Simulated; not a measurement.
# Ba_Al (0) in a 80-atom cell of Al2O3 (R-3c)

One charge state (0) of a substitutional impurity in Al2O3 (R-3c), run in a cell of 80 host atoms with 1 Al taken out and 1 Ba put in.

Calculated with an electronic-structure code; plane-wave PAW DFT, PBEsol; relaxation and single points of a defect supercell.

**1. The structure**

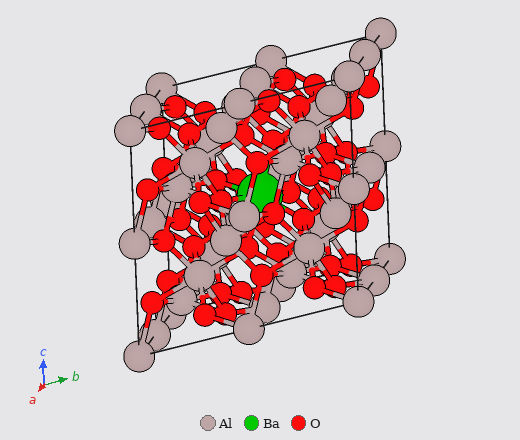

The starting structure, seen slightly off an axis (aluminium light grey, barium green, oxygen red). Bonds to atoms that aren't drawn are left out. Some periodic images of atoms are drawn too.

The cell holds 80 atoms: 31 Al, 1 Ba and 48 O. Cell: a = 10.278 Å, b = 10.278 Å, c = 10.278 Å, α = 55.3°, β = 55.3°, γ = 55.3°. It derives from Al2O3 (space group R-3c). Nearest the centre at fractional (0.426, 0.426, 0.426): Ba2 at 0.00 Å, O49 at 1.86 Å, O20 at 1.86 Å, O26 at 1.86 Å, O47 at 1.97 Å, O25 at 1.97 Å, O18 at 1.97 Å, Al1 at 2.66 Å.

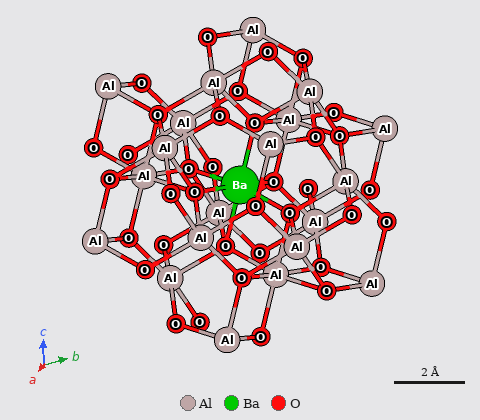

The atoms within 5 Å of the centre.

Known beforehand: the electronic dielectric constant, (3.29, 3.29, 3.26), and the static one, (9.66, 9.66, 11.75), from a response run on this crystal (DFPT, PBEsol) at that run's own cell.

The cell's shortest repeat is 9.5 Å.

Spin is on, and the cell's moment is fixed at 1 μB.

**2. Relaxation, PBEsol**

Each atom starts 0.05 Å or so off its site in a random direction: a symmetric start keeps its symmetry, and would miss off-centre moves and Jahn–Teller distortions. Forces are taken at one point at (¼, ¼, ¼). The electron count is odd, so at least one spin is unpaired; this run locks the moment at 1 μB.

Input file q0_M1.relax/input.yaml:

```yaml
crystal:
  lattice:
    - [4.77330533, 2.75586912, 8.67524507]
    - [-4.77330533, 2.75586912, 8.67524507]
    - [0.0, -5.51173823, 8.67524507]
  atoms:
    - { symbol: Al, position: [0.3239766, 0.3239766, 0.3239766] }
    - { symbol: Ba, position: [0.4260234, 0.4260234, 0.4260234] }
    - { symbol: Al, position: [0.0739766, 0.0739766, 0.0739766] }
    - { symbol: Al, position: [0.1760234, 0.1760234, 0.1760234] }
    - { symbol: O, position: [0.22208415, 0.02791585, 0.375] }
    - { symbol: O, position: [0.47208415, 0.125, 0.27791585] }
    - { symbol: O, position: [0.02791585, 0.375, 0.22208415] }
    - { symbol: O, position: [0.375, 0.22208415, 0.02791585] }
    - { symbol: O, position: [0.125, 0.27791585, 0.47208415] }
    - { symbol: O, position: [0.27791585, 0.47208415, 0.125] }
    - { symbol: Al, position: [0.3239766, 0.3239766, 0.8239766] }
    - { symbol: Al, position: [0.4260234, 0.4260234, 0.9260234] }
    - { symbol: Al, position: [0.0739766, 0.0739766, 0.5739766] }
    - { symbol: Al, position: [0.1760234, 0.1760234, 0.6760234] }
    - { symbol: O, position: [0.22208415, 0.02791585, 0.875] }
    - { symbol: O, position: [0.47208415, 0.125, 0.77791585] }
    - { symbol: O, position: [0.02791585, 0.375, 0.72208415] }
    - { symbol: O, position: [0.375, 0.22208415, 0.52791585] }
    - { symbol: O, position: [0.125, 0.27791585, 0.97208415] }
    - { symbol: O, position: [0.27791585, 0.47208415, 0.625] }
    - { symbol: Al, position: [0.3239766, 0.8239766, 0.3239766] }
    - { symbol: Al, position: [0.4260234, 0.9260234, 0.4260234] }
    - { symbol: Al, position: [0.0739766, 0.5739766, 0.0739766] }
    - { symbol: Al, position: [0.1760234, 0.6760234, 0.1760234] }
    - { symbol: O, position: [0.22208415, 0.52791585, 0.375] }
    - { symbol: O, position: [0.47208415, 0.625, 0.27791585] }
    - { symbol: O, position: [0.02791585, 0.875, 0.22208415] }
    - { symbol: O, position: [0.375, 0.72208415, 0.02791585] }
    - { symbol: O, position: [0.125, 0.77791585, 0.47208415] }
    - { symbol: O, position: [0.27791585, 0.97208415, 0.125] }
    - { symbol: Al, position: [0.3239766, 0.8239766, 0.8239766] }
    - { symbol: Al, position: [0.4260234, 0.9260234, 0.9260234] }
    - { symbol: Al, position: [0.0739766, 0.5739766, 0.5739766] }
    - { symbol: Al, position: [0.1760234, 0.6760234, 0.6760234] }
    - { symbol: O, position: [0.22208415, 0.52791585, 0.875] }
    - { symbol: O, position: [0.47208415, 0.625, 0.77791585] }
    - { symbol: O, position: [0.02791585, 0.875, 0.72208415] }
    - { symbol: O, position: [0.375, 0.72208415, 0.52791585] }
    - { symbol: O, position: [0.125, 0.77791585, 0.97208415] }
    - { symbol: O, position: [0.27791585, 0.97208415, 0.625] }
    - { symbol: Al, position: [0.8239766, 0.3239766, 0.3239766] }
    - { symbol: Al, position: [0.9260234, 0.4260234, 0.4260234] }
    - { symbol: Al, position: [0.5739766, 0.0739766, 0.0739766] }
    - { symbol: Al, position: [0.6760234, 0.1760234, 0.1760234] }
    - { symbol: O, position: [0.72208415, 0.02791585, 0.375] }
    - { symbol: O, position: [0.97208415, 0.125, 0.27791585] }
    - { symbol: O, position: [0.52791585, 0.375, 0.22208415] }
    - { symbol: O, position: [0.875, 0.22208415, 0.02791585] }
    - { symbol: O, position: [0.625, 0.27791585, 0.47208415] }
    - { symbol: O, position: [0.77791585, 0.47208415, 0.125] }
    - { symbol: Al, position: [0.8239766, 0.3239766, 0.8239766] }
    - { symbol: Al, position: [0.9260234, 0.4260234, 0.9260234] }
    - { symbol: Al, position: [0.5739766, 0.0739766, 0.5739766] }
    - { symbol: Al, position: [0.6760234, 0.1760234, 0.6760234] }
    - { symbol: O, position: [0.72208415, 0.02791585, 0.875] }
    - { symbol: O, position: [0.97208415, 0.125, 0.77791585] }
    - { symbol: O, position: [0.52791585, 0.375, 0.72208415] }
    - { symbol: O, position: [0.875, 0.22208415, 0.52791585] }
    - { symbol: O, position: [0.625, 0.27791585, 0.97208415] }
    - { symbol: O, position: [0.77791585, 0.47208415, 0.625] }
    - { symbol: Al, position: [0.8239766, 0.8239766, 0.3239766] }
    - { symbol: Al, position: [0.9260234, 0.9260234, 0.4260234] }
    - { symbol: Al, position: [0.5739766, 0.5739766, 0.0739766] }
    - { symbol: Al, position: [0.6760234, 0.6760234, 0.1760234] }
    - { symbol: O, position: [0.72208415, 0.52791585, 0.375] }
    - { symbol: O, position: [0.97208415, 0.625, 0.27791585] }
    - { symbol: O, position: [0.52791585, 0.875, 0.22208415] }
    - { symbol: O, position: [0.875, 0.72208415, 0.02791585] }
    - { symbol: O, position: [0.625, 0.77791585, 0.47208415] }
    - { symbol: O, position: [0.77791585, 0.97208415, 0.125] }
    - { symbol: Al, position: [0.8239766, 0.8239766, 0.8239766] }
    - { symbol: Al, position: [0.9260234, 0.9260234, 0.9260234] }
    - { symbol: Al, position: [0.5739766, 0.5739766, 0.5739766] }
    - { symbol: Al, position: [0.6760234, 0.6760234, 0.6760234] }
    - { symbol: O, position: [0.72208415, 0.52791585, 0.875] }
    - { symbol: O, position: [0.97208415, 0.625, 0.77791585] }
    - { symbol: O, position: [0.52791585, 0.875, 0.72208415] }
    - { symbol: O, position: [0.875, 0.72208415, 0.52791585] }
    - { symbol: O, position: [0.625, 0.77791585, 0.97208415] }
    - { symbol: O, position: [0.77791585, 0.97208415, 0.625] }
  host:
    repeats: [2, 2, 2]
    atoms:
      - { symbol: Al, position: [0.6479532, 0.6479532, 0.6479532] }
      - { symbol: Al, position: [0.8520468, 0.8520468, 0.8520468] }
      # ... 8 more atoms of the perfect host
basis:
  ecutwfc: 420
  xc_grid: 2
hamiltonian:
  xc: pbesol
  pseudopotentials: { kind: paw, paw: { folder: soft_1 }, xc_functional: pbe }
kpoints:
  mp_grid: { grid: [1, 1, 1], shift: [0.25, 0.25, 0.25] }
magnetization:
  spin_polarized: true
  initial_magnetization: 1
  spin_locking: { lock_magnetization: hard }
scf:
  occupations: { method: fixed }
  max_iter: 100
output:
  forces: true
  charged_corrections:
    epsilon: [3.29, 3.29, 3.26]
    static_epsilon: [9.66, 9.66, 11.75]
    defect_position: [0.426023, 0.426023, 0.426023]
relax:
  f_tol: 0.02
  max_steps: 80
  random_displacement: { amplitude: 0.05, seed: 5199 }
checkpoint:
  write: "../q0_M1.relax.run"
  compress: false
  write_wavefunctions: true
  write_every: 100000
```

The run is started by

```console
> dft run input.yaml --threads 4 --pin off --max-ram 7536MiB --backend cpu --events-out ev --progress --plain --runs-dir out
```

Numbers of over 12 decimals in the logs are rounded to 6 here.

Output:

```text
[... repeated set-up lines and file paths are left out, and long positions are rounded to six places ...]
Engine: dft, aarch64-unknown-linux-gnu
Pseudopotentials: kind: paw
Pseudopotential: Al, paw, valence charge 3, recommended cutoff 420 eV (normal), soft_1/Al.paw
Pseudopotential: Ba, paw, valence charge 10, recommended cutoff 420 eV (normal), soft_1/Ba.paw
Pseudopotential: O, paw, valence charge 6, recommended cutoff 420 eV (normal), soft_1/O.paw
Functional definition: PBEsol
  exchange = pbesol_x
  correlation = pbesol_c
Crystal: 80 atoms, lattice volume = 684.717 Å³
Basis set: ecut = 420 eV, 13355 PW (Γ), exchange–correlation on 144×144×144 points (8 copies of the dense FFT grid, shifted against one another)
Bands: 276, of which v1, the nominal top of the filled ones, is band 196 counted from 1 (195 counted from 0)
Symmetry: 1 space group operations
k-points: 1
Non-local potential: Al, projectors of the file, l = 0: 2, l = 1: 2, l = 2: 1
Non-local potential: Ba, projectors of the file, l = 0: 3, l = 1: 2, l = 2: 2, l = 3: 2
Non-local potential: O, projectors of the file, l = 0: 2, l = 1: 2, l = 2: 1
PAW form: soft (Blöchl's): semilocal exchange-correlation on the pseudo side does not see the compensation charge
PAW frozen core: Al, regenerated for the run's functional, and the local potential with it (the file was generated under x = pbe(κ = 0.804, μ = 0.219515), c = pbe(β = 0.066725))
PAW frozen core: Ba, regenerated for the run's functional, and the local potential with it (the file was generated under x = pbe(κ = 0.804, μ = 0.219515), c = pbe(β = 0.066725))
PAW frozen core: O, regenerated for the run's functional, and the local potential with it (the file was generated under x = pbe(κ = 0.804, μ = 0.219515), c = pbe(β = 0.066725))
PAW one-centre angular grid: Al, 110 points (default); XC on 64 Gauss nodes
PAW one-centre angular grid: Ba, 194 points (default); XC on 64 Gauss nodes
PAW one-centre angular grid: O, 110 points (default); XC on 64 Gauss nodes
Initial density: superposition of atomic densities (chi_scale 0.1, normalization cell, long waves kept (reshape's long-wave potential 0.24 eV rms))
Starting moments: Σ|m| = 1 μB on 80 of 80 sites
Initial wavefunctions: pseudopotential atomic-orbital guess
Functional: x = pbesol(κ = 0.804, μ = 0.123457), c = pbesol(β = 0.046)
SCF iter   1: F=—  HF=-49184.439199 eV  |F-HF|=—  |Δ(HF+E_count)|=         —  Δρ=6.12e-2 (↑6.08e-2 ↓6.12e-2)  dr2=1.39e2  dr2_m=2.96e-1  M=1.000 μB ∫|m|=1.015 μB  β_m=0.30  ethr=3.10e-3  ⟨swp⟩=7.0  Hψ=1722  notcnv=0  defer=156
preconditioner: auto → Resta (q_TF=auto, 2.485 Å⁻¹)  ε∞=3.4  [insulator: Δε(μ)=0.188 eV  Ē_g=17.968 eV  n_scr=174 (ndim 8)  ℏωp=28.0 eV  f_vac=0.000  ε∞_Penn≈3.4]
spin=Collinear: Resta preconditioning applied to the charge; magnetization (m = ρ↑ − ρ↓) channel mixes plain (no charge-response kernel on spin).
SCF iter   2: F=—  HF=-49156.599567 eV  |F-HF|=—  |Δ(HF+E_count)|=    2.78e1  Δρ=3.18e-2 (↑3.18e-2 ↓3.10e-2)  dr2=3.73e1  dr2_m=2.16e-1  M=1.000 μB ∫|m|=1.055 μB  β_m=0.44  ethr=3.10e-3  ⟨swp⟩=4.0  Hψ=982  notcnv=0  defer=157
SCF iter   3: F=—  HF=-49146.498092 eV  |F-HF|=—  |Δ(HF+E_count)|=    1.01e1  Δρ=1.65e-2 (↑1.42e-2 ↓1.65e-2)  dr2=4.84e0  dr2_m=1.22e-1  M=1.000 μB ∫|m|=1.105 μB  β_m=0.49  ethr=3.10e-3  ⟨swp⟩=3.0  Hψ=882  notcnv=0  defer=157
SCF iter   4: F=—  HF=-49145.644210 eV  |F-HF|=—  |Δ(HF+E_count)|=   8.54e-1  Δρ=1.22e-2 (↑6.76e-3 ↓1.22e-2)  dr2=1.63e0  dr2_m=1.21e-1  M=1.000 μB ∫|m|=1.063 μB  β_m=0.51  ethr=1.24e-3  ⟨swp⟩=2.0  Hψ=590  notcnv=0  defer=156
SCF iter   5: F=—  HF=-49145.435288 eV  |F-HF|=—  |Δ(HF+E_count)|=   2.09e-1  Δρ=9.52e-3 (↑3.56e-3 ↓9.52e-3)  dr2=8.24e-1  dr2_m=9.32e-2  M=1.000 μB ∫|m|=1.064 μB  β_m=0.44  ethr=4.18e-4  ⟨swp⟩=2.5  Hψ=917  notcnv=0  defer=157
SCF iter   6: F=—  HF=-49145.371640 eV  |F-HF|=—  |Δ(HF+E_count)|=   6.36e-2  Δρ=4.73e-3 (↑1.36e-3 ↓4.73e-3)  dr2=1.60e-1  dr2_m=3.30e-2  M=1.000 μB ∫|m|=1.069 μB  β_m=0.52  ethr=2.11e-4  ⟨swp⟩=2.0  Hψ=699  notcnv=0  defer=157
SCF iter   7: F=—  HF=-49145.359484 eV  |F-HF|=—  |Δ(HF+E_count)|=   1.22e-2  Δρ=2.04e-3 (↑6.66e-4 ↓2.04e-3)  dr2=2.81e-2  dr2_m=6.60e-3  M=1.000 μB ∫|m|=1.068 μB  β_m=0.76  ethr=4.09e-5  ⟨swp⟩=2.0  Hψ=770  notcnv=0  defer=157
SCF iter   8: F=—  HF=-49145.360144 eV  |F-HF|=—  |Δ(HF+E_count)|=   6.60e-4  Δρ=7.01e-4 (↑3.15e-4 ↓7.01e-4)  dr2=4.68e-3  dr2_m=5.49e-4  M=1.000 μB ∫|m|=1.071 μB  β_m=0.69  ethr=7.20e-6  ⟨swp⟩=2.5  Hψ=796  notcnv=0  defer=157
SCF iter   9: F=—  HF=-49145.360169 eV  |F-HF|=—  |Δ(HF+E_count)|=   2.53e-5  Δρ=1.74e-4 (↑1.15e-4 ↓1.74e-4)  dr2=4.18e-4  dr2_m=2.83e-5  M=1.000 μB ∫|m|=1.071 μB  β_m=0.64  ethr=1.20e-6  ⟨swp⟩=2.0  Hψ=896  notcnv=0  defer=157
SCF iter  10: F=—  HF=-49145.360139 eV  |F-HF|=—  |Δ(HF+E_count)|=   3.01e-5  Δρ=1.17e-4 (↑3.30e-5 ↓1.17e-4)  dr2=9.71e-5  dr2_m=1.95e-5  M=1.000 μB ∫|m|=1.072 μB  β_m=0.78  ethr=1.07e-7  ⟨swp⟩=2.0  Hψ=791  notcnv=0  defer=157
SCF iter  11: F=—  HF=-49145.360139 eV  |F-HF|=—  |Δ(HF+E_count)|=   6.10e-8  Δρ=3.77e-5 (↑2.66e-5 ↓3.77e-5)  dr2=1.58e-5  dr2_m=1.79e-6  M=1.000 μB ∫|m|=1.072 μB  β_m=0.68  ethr=2.48e-8  ⟨swp⟩=2.0  Hψ=791  notcnv=0  defer=157
SCF iter  12: F=—  HF=-49145.360139 eV  |F-HF|=—  |Δ(HF+E_count)|=   2.29e-7  Δρ=7.06e-5 (↑6.98e-6 ↓7.06e-5)  dr2=2.85e-5  dr2_m=7.79e-6  M=1.000 μB ∫|m|=1.072 μB  β_m=0.69  ethr=2.56e-9  ⟨swp⟩=4.0  Hψ=1296  notcnv=0
SCF iter  13: F=-49145.360138 eV  HF=-49145.360138 eV  |F-HF|=2.54e-7  |Δ(HF+E_count)|=   1.16e-6  Δρ=5.43e-6 (↑3.58e-6 ↓5.43e-6)  dr2=4.35e-7  dr2_m=1.96e-8  M=1.000 μB ∫|m|=1.072 μB  ethr=2.56e-9  ⟨swp⟩=2.0  Hψ=1355  notcnv=0
SCF 1 converged in 13 iterations: F = -49145.360138 eV  dr2 = 4.35e-7
  greatest PAW one-centre occupation: 0.972 electrons in one spin orbital (limit 2), on the Ba atom at site 1 (counted from 0), in its partial waves of l = 0
relax step   1: F+E_penalty+E_count = -49145.36013775 eV  Δ(F+E_penalty+E_count) = +0.000e0 eV  max|allowed force component| = 1.339e1 eV/Å  Δτ_max = 0.0000 Å  (13 SCF iters, dr2 threshold 1.00e-5 eV, accepted)
[... the SCF cycles and remarks between the steps are left out from here to the last step ...]
relax step   2: F+E_penalty+E_count = -49155.27161091 eV  Δ(F+E_penalty+E_count) = -9.911e0 eV  max|allowed force component| = 6.608e0 eV/Å  Δτ_max = 0.1949 Å  (8 SCF iters, dr2 threshold 1.00e-4 eV, accepted)
relax step   3: F+E_penalty+E_count = -49159.41612398 eV  Δ(F+E_penalty+E_count) = -4.145e0 eV  max|allowed force component| = 2.046e0 eV/Å  Δτ_max = 0.1978 Å  (9 SCF iters, dr2 threshold 1.00e-4 eV, accepted)
relax step   4: F+E_penalty+E_count = -49160.54642136 eV  Δ(F+E_penalty+E_count) = -1.130e0 eV  max|allowed force component| = 7.979e-1 eV/Å  Δτ_max = 0.1951 Å  (8 SCF iters, dr2 threshold 1.00e-4 eV, accepted)
relax step   5: F+E_penalty+E_count = -49160.21677290 eV  Δ(F+E_penalty+E_count) = +3.296e-1 eV  max|allowed force component| = 9.829e-1 eV/Å  Δτ_max = 0.1575 Å  (13 SCF iters, dr2 threshold 6.10e-5 eV, rejected (line search))
relax step   6: F+E_penalty+E_count = -49160.74085498 eV  Δ(F+E_penalty+E_count) = -1.944e-1 eV  max|allowed force component| = 4.731e-1 eV/Å  Δτ_max = 0.0788 Å  (11 SCF iters, accepted)
relax step   7: F+E_penalty+E_count = -49160.70131966 eV  Δ(F+E_penalty+E_count) = +3.954e-2 eV  max|allowed force component| = 6.619e-1 eV/Å  Δτ_max = 0.0955 Å  (19 SCF iters, dr2 threshold 3.40e-5 eV, rejected (line search))
relax step   8: F+E_penalty+E_count = -49160.76509392 eV  Δ(F+E_penalty+E_count) = -2.424e-2 eV  max|allowed force component| = 1.387e-1 eV/Å  Δτ_max = 0.0477 Å  (10 SCF iters, accepted)
relax step   9: F+E_penalty+E_count = -49160.77182633 eV  Δ(F+E_penalty+E_count) = -6.732e-3 eV  max|allowed force component| = 9.412e-2 eV/Å  Δτ_max = 0.0176 Å  (8 SCF iters, dr2 threshold 1.65e-6 eV, accepted)
relax step  10: F+E_penalty+E_count = -49160.77268689 eV  Δ(F+E_penalty+E_count) = -8.606e-4 eV  max|allowed force component| = 4.742e-2 eV/Å  Δτ_max = 0.0056 Å  (7 SCF iters, dr2 threshold 7.61e-7 eV, accepted)
relax step  11: F+E_penalty+E_count = -49160.77317829 eV  Δ(F+E_penalty+E_count) = -4.914e-4 eV  max|allowed force component| = 1.259e-2 eV/Å  Δτ_max = 0.0032 Å  (7 SCF iters, dr2 threshold 5.71e-7 eV, accepted)
iter 1 solved again at ethr=2.03e-12 eV; its pass at ethr=3.10e-3 eV (dr2=7.93e-9 eV) is discarded
SCF iter   1: F=—  HF=-49160.773178 eV  |F-HF|=—  |Δ(HF+E_count)|=         —  Δρ=7.58e-7 (↑6.52e-7 ↓7.58e-7)  dr2=7.90e-9  dr2_m=7.63e-10  M=1.000 μB ∫|m|=1.095 μB  β_m=0.30  ethr=2.03e-12  ⟨swp⟩=3.0  Hψ=1748  notcnv=0  defer=150
SCF iter   2: F=-49160.773178 eV  HF=-49160.773178 eV  |F-HF|=1.09e-10  |Δ(HF+E_count)|=  5.09e-11  Δρ=4.58e-7 (↑4.51e-7 ↓4.58e-7)  dr2=3.45e-9  dr2_m=3.45e-10  M=1.000 μB ∫|m|=1.095 μB  ethr=2.02e-12  ⟨swp⟩=2.0  Hψ=947  notcnv=0
SCF 12 converged in 2 iterations: F = -49160.773178 eV  dr2 = 3.45e-9
relax step  12: F+E_penalty+E_count = -49160.77317829 eV  Δ(F+E_penalty+E_count) = -1.877e-9 eV  max|allowed force component| = 1.260e-2 eV/Å  Δτ_max = 0.0000 Å  (2 SCF iters, accepted)
NSCF: frozen V_eff on 1 k-points
the band table was solved once a step of the walk had ended and its energy, with any forces and stress, was formed, with the checks that follow a solve (2787 applications of the Hamiltonian). They found nothing against the state; [...]
SCF converged after 2 iterations
Magnetization: 1.0000 μB (196.0000 up, 195.0000 down)
Absolute magnetization: 1.0964 μB (∫|ρ↑−ρ↓|, with the PAW one-centre terms)
Spin contamination: 0.0013 ħ² per cell (⟨S²⟩ above its minimum at these occupations)
Per-site moments (μB) at R_I (Å): [(-0.000243881, 0.782598), (0.082465, 0.892693), (-2.9967218974838678e-5, 0.765963), [... 77 left out ...]
Free energy (F): -49160.773178 eV
Harris-Foulkes:  -49160.773178 eV  (|F-HF|=1.09e-10)
Internal energy: -49160.773178 eV  (E = F + TS)
E sigma→0 (E₀):  -49160.773178 eV
Fermi energy:    8.975374 (↑ 8.803252, ↓ 8.975374) eV
--- Per-component energies (eV) ---
  E_band       = 574.677175
  E_kinetic    = 9262.510325
  E_local      = -15677.343850  (includes V_loc(G=0)·N_el)
  E_nonlocal   = 2923.048406
  E_hartree    = 5932.052304
  E_xc         = -4848.977997
  E_vxc        = -5525.979224  (∫ρ·V_xc dr)
  E_paw        = -26838.362533  (= ΣΔE_a)
  E_vpaw       = -2271.701076  (= ΣTr[D̂ρ^β])
  E_aug_tail   = 0.038005  (compensation charges beyond the density's cutoff)
  E_ewald      = -19916.176406
  E_core_change = 2.438568  (= ΣΔE_core)
  E_smearing   = -0.000000  (= −TS)
  E_closure    = -0.000000  (closes the sum)
  Σ components = -49160.773178   (vs F -49160.773178, Δ=0.00e0)
--- Forces (eV/Å), atoms counted from 1 ---
  atom   1  Al    -0.00014026    -0.00112970    -0.00112956
  atom   2  Ba    -0.00590744     0.00651102    -0.00255052
  [... 15 atoms left out ...]
  atom  18  O     -0.00048085     0.00133623    -0.00208682
  [... 1 atom left out ...]
  atom  20  O     -0.01084042    -0.00535102     0.00713180
  [... 4 atoms left out ...]
  atom  25  O      0.00354943    -0.00091065     0.00059955
  atom  26  O      0.00397442    -0.00172749    -0.00142311
  [... 20 atoms left out ...]
  atom  47  O     -0.00024668    -0.00294383     0.00236227
  [... 1 atom left out ...]
  atom  49  O      0.00316717     0.00562822    -0.00101896
  [... 3 atoms left out ...]
  atom  53  Al     0.00336882    -0.00858121    -0.00597126
  [... 9 atoms left out ...]
  atom  63  Al    -0.00182867     0.00082785     0.00354191
  [... 17 atoms left out ...]
  max |Σ_I F_I| component: 1.37e-5 eV/Å
--- Band table (eV) ---
  k-point 0 ↑: bands = ["-15.5462", "-11.2049", "-10.8389", "-10.6570", [... 268 left out ...] "20.7069", "20.7779", "20.8907", "20.9220"]
  k-point 0 ↓: bands = ["-15.4365", "-11.1779", "-10.7006", "-10.5566", [... 268 left out ...] "20.7176", "20.7909", "20.8990", "20.9359"]
--- Relaxed structure (12 steps of the walk, 10 accepted, 0 SCFs on fresh bases) ---
  F+E_penalty+E_count = -49160.77317829 eV   max|allowed force component| = 1.260e-2 eV/Å
  atoms:
    - { symbol: Al, position: [0.327271, 0.327664, 0.328906] }
    - { symbol: Ba, position: [0.439532, 0.446888, 0.458697] }
    [... 15 atoms left out ...]
    - { symbol: O, position: [0.378516, 0.201995, 0.530843] }
    [... 1 atom left out ...]
    - { symbol: O, position: [0.217927, 0.472227, 0.686163] }
    [... 4 atoms left out ...]
    - { symbol: O, position: [0.201203, 0.530065, 0.380399] }
    - { symbol: O, position: [0.475246, 0.674228, 0.228021] }
    [... 20 atoms left out ...]
    - { symbol: O, position: [0.529523, 0.379163, 0.207074] }
    [... 1 atom left out ...]
    - { symbol: O, position: [0.680142, 0.227606, 0.467110] }
    [... 3 atoms left out ...]
    - { symbol: Al, position: [0.577834, 0.064888, 0.571523] }
    [... 9 atoms left out ...]
    - { symbol: Al, position: [0.573114, 0.577438, 0.066743] }
    [... 17 atoms left out ...]
```

The job ended after 3.7 min (4 threads of Arm Neoverse V2, shared host; peak memory 2.3 GiB).

[end of part 1 of 2]

[Logs are printed without paths, hosts, clocks, repeated set-up lines and the standing remarks that a program may print on its own settings, such as how far it seeks lower states.]

[Hosts, paths, dates, database ids (printed as entryN), source tags and the programs' standing remarks are cut or masked in the printed files.]

[A defect's name tells the site on which it was built; relaxed atoms can leave that site.]

[For some hosts the program warned that the k-mesh of the response run may be too coarse for force constants and the static dielectric constant; such warnings are not shown here.]
